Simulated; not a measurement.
Run report: BiPbBrO₂ (charge +0.5), single-point calculation

BiPbBrO₂ (5 atoms in the cell, total charge +0.5), computed with DFT LDA, scalar-relativistic, plane waves, PAW, no spin polarisation.

The structure derives from a Materials Project entry. Figures and captions count atoms from 1; the log counts them from 0 in places.

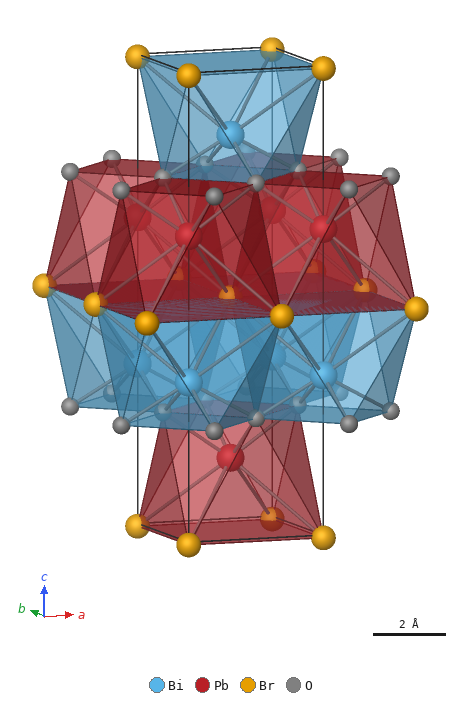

Figure 1. The structure as given in the input (polyhedral view of the cell 2 times as large as that of the calculation, set on its symmetry axes, seen slightly off an axis; polyhedra are completed across the faces of the cell). An atom can appear more than once, as a periodic image.

## The input
```yaml
crystal:
  lattice:
    - [0.0, -4.009902, 0.0]
    - [4.009902, 0.0, 0.0]
    - [-2.004951, 2.004951, 6.59658]
  atoms:
    - { symbol: Bi, position: [0.340433, 0.340433, 0.680866] }
    - { symbol: Pb, position: [0.652174, 0.652174, 0.304348] }
    - { symbol: Br, position: [0.99405, 0.99405, 0.9881] }
    - { symbol: O, position: [0.756671, 0.256671, 0.513342] }
    - { symbol: O, position: [0.256671, 0.756671, 0.513342] }
total_charge: 0.5
basis:
  ecutwfc: 420
  fft_grid_basis: typed
kpoints:
  mp_grid: { grid: [8, 8, 8] }
hamiltonian:
  xc: lda
  pseudopotentials: { kind: paw }
scf:
  occupations: { method: gaussian, width: 0.05 }
output:
  forces: true
  stress: true
  eigenvalues: true
  bader: true
  write_density: true
  volumetric_format: npy
```

Hardware: 2 threads of Arm Neoverse N1, 98 GiB of memory available, shared host.

Run as:
```bash
dft run input.yaml --threads 2 --pin off --max-ram 4096MiB --backend cpu --events-out ev --progress --plain --runs-dir out
```

## What the program printed
```
Engine: dft, aarch64-unknown-linux-gnu
Pseudopotentials: kind: paw
Pseudopotential: Bi, paw, valence charge 15, recommended cutoff 420 eV (normal), Bi.paw
Pseudopotential: Pb, paw, valence charge 14, recommended cutoff 420 eV (normal), Pb.paw
Pseudopotential: Br, paw, valence charge 7, recommended cutoff 420 eV (normal), Br.paw
Pseudopotential: O, paw, valence charge 6, recommended cutoff 420 eV (normal), O.paw
Functional definition: SPW92
  exchange = slater_x
  correlation = pw_c
Crystal: 5 atoms, lattice volume = 106.068 Å³
Basis set: ecut = 420 eV, 2059 PW (Γ)
Bands: 29, of which v1, the nominal top of the filled ones, is band 24 counted from 1 (23 counted from 0)
Symmetry: 8 space group operations
Space group: I4mm (ITA 107), of the structure as read, at distance tolerance 4.7e-5 Å
k-points: 59 of 512 (time reversal used)
Non-local potential: Bi, projectors of the file, l = 0: 2, l = 1: 2, l = 2: 2, l = 3: 2
Non-local potential: Pb, projectors of the file, l = 0: 2, l = 1: 2, l = 2: 2, l = 3: 2
Non-local potential: Br, projectors of the file, l = 0: 2, l = 1: 2, l = 2: 2
Non-local potential: O, projectors of the file, l = 0: 2, l = 1: 2, l = 2: 1
PAW form: soft (Blöchl's): semilocal exchange-correlation on the pseudo side does not see the compensation charge
PAW frozen core: Bi, regenerated for the run's functional, and the local potential with it (the file was generated under x = pbe(κ = 0.804, μ = 0.2195149727645171), c = pbe(β = 0.06672455060314922))
PAW frozen core: Pb, regenerated for the run's functional, and the local potential with it (the file was generated under x = pbe(κ = 0.804, μ = 0.2195149727645171), c = pbe(β = 0.06672455060314922))
PAW frozen core: Br, regenerated for the run's functional, and the local potential with it (the file was generated under x = pbe(κ = 0.804, μ = 0.2195149727645171), c = pbe(β = 0.06672455060314922))
PAW frozen core: O, regenerated for the run's functional, and the local potential with it (the file was generated under x = pbe(κ = 0.804, μ = 0.2195149727645171), c = pbe(β = 0.06672455060314922))
PAW one-centre angular grid: Bi, 590 points (default); XC on 64 Gauss nodes
PAW one-centre angular grid: Pb, 590 points (default); XC on 64 Gauss nodes
PAW one-centre angular grid: Br, 110 points (default); XC on 64 Gauss nodes
PAW one-centre angular grid: O, 110 points (default); XC on 64 Gauss nodes
Initial density: superposition of atomic densities (neutral atoms scaled as one to the charged cell's electrons: chi_scale 0, normalization atom), corrected by the library's trained network
Initial wavefunctions: pseudopotential atomic-orbital guess
Functional: x = slater, c = lda
SCF iter   1: F=—  HF=-27497.103663 eV  |F-HF|=—  |Δ(HF+E_count)|=         —  Δρ=1.92e-2  dr2=1.15e0  ethr=1.77e-3  ⟨swp⟩=7.4  Hψ=8014  notcnv=0
preconditioner: auto → Kerker (q_TF=auto, 2.386 Å⁻¹)  [metal: Δε(μ)=0.008 eV  Ē_g=15.968 eV  σ=0.050 eV  W_gap=0.09  n_scr=24 (ndim 8)  ℏωp=24.8 eV  f_vac=0.005  D(μ)=7.02/eV (n_scr^D=62)]
SCF iter   2: F=—  HF=-27496.944686 eV  |F-HF|=—  |Δ(HF+E_count)|=   1.59e-1  Δρ=1.07e-2  dr2=5.35e-1  ethr=1.77e-3  ⟨swp⟩=2.0  Hψ=2371  notcnv=0  defer=54
SCF iter   3: F=—  HF=-27496.826372 eV  |F-HF|=—  |Δ(HF+E_count)|=   1.18e-1  Δρ=3.63e-3  dr2=8.30e-2  ethr=1.13e-3  ⟨swp⟩=3.5  Hψ=3150  notcnv=0  defer=59
SCF iter   4: F=—  HF=-27496.805381 eV  |F-HF|=—  |Δ(HF+E_count)|=   2.10e-2  Δρ=1.42e-3  dr2=5.78e-3  ethr=1.75e-4  ⟨swp⟩=2.6  Hψ=2475  notcnv=0  defer=59
SCF iter   5: F=—  HF=-27496.804500 eV  |F-HF|=—  |Δ(HF+E_count)|=   8.81e-4  Δρ=6.33e-4  dr2=1.14e-3  ethr=1.22e-5  ⟨swp⟩=2.1  Hψ=2309  notcnv=0  defer=59
SCF iter   6: F=—  HF=-27496.804326 eV  |F-HF|=—  |Δ(HF+E_count)|=   1.75e-4  Δρ=1.80e-4  dr2=7.07e-5  ethr=2.39e-6  ⟨swp⟩=2.2  Hψ=2114  notcnv=0  defer=59
SCF iter   7: F=—  HF=-27496.804317 eV  |F-HF|=—  |Δ(HF+E_count)|=   8.27e-6  Δρ=7.30e-5  dr2=1.05e-5  ethr=1.49e-7  ⟨swp⟩=2.5  Hψ=2658  notcnv=0  defer=59
SCF iter   8: F=—  HF=-27496.804315 eV  |F-HF|=—  |Δ(HF+E_count)|=   1.96e-6  Δρ=2.44e-5  dr2=1.07e-6  ethr=2.21e-8  ⟨swp⟩=2.4  Hψ=2805  notcnv=0  defer=59
SCF iter   9: F=-27496.804315 eV  HF=-27496.804315 eV  |F-HF|=3.36e-8  |Δ(HF+E_count)|=   4.86e-8  Δρ=7.11e-6  dr2=9.03e-8  ethr=2.11e-10  ⟨swp⟩=10.9  Hψ=9626  notcnv=0
SCF 1 converged in 9 iterations: F = -27496.804315 eV  dr2 = 9.03e-8
  greatest PAW one-centre occupation: 0.992 electrons in one spin orbital (limit 2), on the Bi atom at site 0 (counted from 0), in its partial waves of l = 2
```

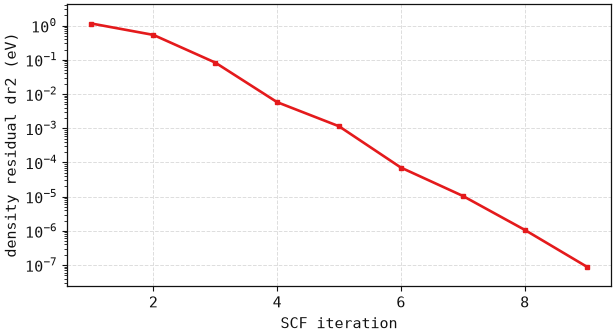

Figure 2. Convergence of the self-consistent field: density residual dr2 against the SCF iteration. The residual falls at every step.

```
SCF converged after 9 iterations
Free energy (F): -27496.804315 eV
Harris-Foulkes:  -27496.804315 eV  (|F-HF|=3.36e-8)
Internal energy: -27496.797693 eV  (E = F + TS)
E sigma→0 (E₀):  -27496.801004 eV
Entropy (-TS):   -0.006623 eV (-1.325 meV/atom)
Fermi energy:    6.623765 eV
--- Per-component energies (eV) ---
  E_band       = -206.529741
  E_kinetic    = 1059.090647
  E_local      = -4082.856653  (includes V_loc(G=0)·N_el)
  E_nonlocal   = 1092.542987
  E_hartree    = 1497.714164
  E_xc         = -768.655045
  E_vxc        = -560.189227  (∫ρ·V_xc dr)
  E_paw        = -22909.259199  (= ΣΔE_a)
  E_vpaw       = -710.543198  (= ΣTr[D̂ρ^β])
  E_aug_tail   = 0.004473  (compensation charges beyond the density's cutoff)
  E_ewald      = -3385.696823
  E_core_change = 0.317756  (= ΣΔE_core)
  E_smearing   = -0.006623  (= −TS)
  E_closure    = -0.000000  (closes the sum)
  E_deformation_potential = 6.953879  (in the stress; not in F)
  Σ components = -27496.804315   (vs F -27496.804315, Δ=0.00e0)
--- Forces (eV/Å), atoms counted from 1 ---
  atom   1  Bi     0.00000000     0.00000000    -0.68333929
  atom   2  Pb    -0.00000000    -0.00000000     0.88061631
  atom   3  Br    -0.00000000     0.00000000     0.09328208
  atom   4  O     -0.00000000     0.00000000    -0.14527620
  atom   5  O      0.00000000     0.00000000    -0.14527620
  max |Σ_I F_I| component: 6.70e-6 eV/Å
--- Stress (GPa, compression-positive) ---
       -7.231937       0.000000      -0.000000
        0.000000      -7.231937       0.000000
       -0.000000       0.000000      -5.888785
  P = ⅓ Tr σ = -6.7842 GPa (-67.842 kbar)
--- Band table (eV; the first three rows and the last of 59) ---
  k-point 0: bands = ["-15.1812", "-15.0650", "-15.0530", "-15.0530", "-14.9767", "-10.9437", "-9.4079", "-8.2941", "-8.2941", "-8.2827", "-8.2567", "-7.7145", "-6.7598", "-2.0176", "0.9232", "2.6889", "2.6889", "5.2729", "5.2923", "5.4316", "5.4316", "5.8284", "5.8284", "6.4870", "8.6481", "11.5350", "12.1835", "12.1835", "13.3861"]
  k-point 1: bands = ["-15.1812", "-15.0650", "-15.0530", "-15.0530", "-14.9767", "-10.9427", "-9.4079", "-8.2941", "-8.2941", "-8.2824", "-8.2567", "-7.7145", "-6.7666", "-1.9995", "0.9063", "2.6823", "2.6823", "5.2735", "5.3282", "5.4414", "5.4414", "5.8395", "5.8395", "6.4513", "8.6914", "11.4398", "12.0561", "12.0561", "13.5016"]
  k-point 2: bands = ["-15.1812", "-15.0650", "-15.0530", "-15.0530", "-14.9767", "-10.9400", "-9.4078", "-8.2939", "-8.2939", "-8.2818", "-8.2567", "-7.7145", "-6.7829", "-1.9553", "0.8650", "2.6660", "2.6660", "5.2748", "5.4162", "5.4634", "5.4634", "5.8689", "5.8689", "6.3765", "8.7676", "11.2734", "11.8091", "11.8091", "13.7175"]
  k-point 58: bands = ["-15.1338", "-15.1338", "-15.0310", "-15.0028", "-14.9952", "-9.8977", "-9.8977", "-8.3306", "-8.2448", "-8.2348", "-7.8968", "-7.8968", "-6.4205", "-3.4132", "-0.3349", "3.2078", "3.2078", "4.0405", "4.7887", "4.7887", "5.0321", "5.6237", "5.7724", "6.3391", "9.9207", "9.9207", "11.5612", "12.5934", "12.5934"]
--- Bader charges: 5 sites ---
  site symbol  charge [e]  shift [e]
     0     Bi      1.8028     0.0014
     1     Pb      1.3604     0.0004
     2     Br     -0.5179     0.0000
     3      O     -1.0727     0.0009
     4      O     -1.0726     0.0009
  estimated error of the sums over rays = 2.4e-4 e
```

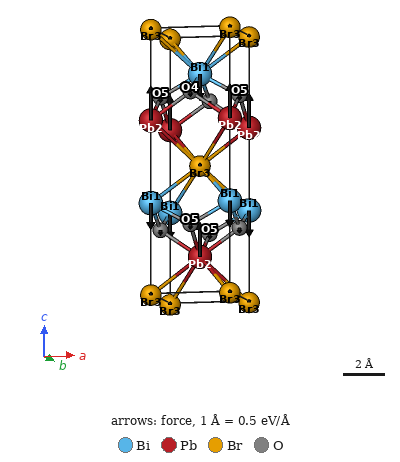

Figure 3. Forces on the atoms as black arrows (ball-and-stick view of the cell 2 times as large as that of the calculation, set on its symmetry axes, seen at an oblique angle; atoms are numbered from 1 in the order of the input). The largest act on Pb2 (0.88 eV/Å); Bi1 (0.68 eV/Å). The geometry is not a stationary point of this energy.

## Results in brief

- outcome: converged
- space group (tolerance 0.01 Å): I4mm (107)
- electrons treated: 47.500
- free energy: −27496.8043 eV
- Fermi energy: 6.624 eV
- gap on the k-point mesh: none (metallic)
- pressure: −6.78 GPa
- largest force (length of the vector): 0.881 eV/Å
- wall time: 45 s (CPU time 89 s)
- peak memory: 0.43 GiB

The cell is charged and computed with a neutralising background, so its energy and pressure depend on the cell and aren't those of a real crystal. Spin–orbit coupling is left out, which matters for Bi and Pb.
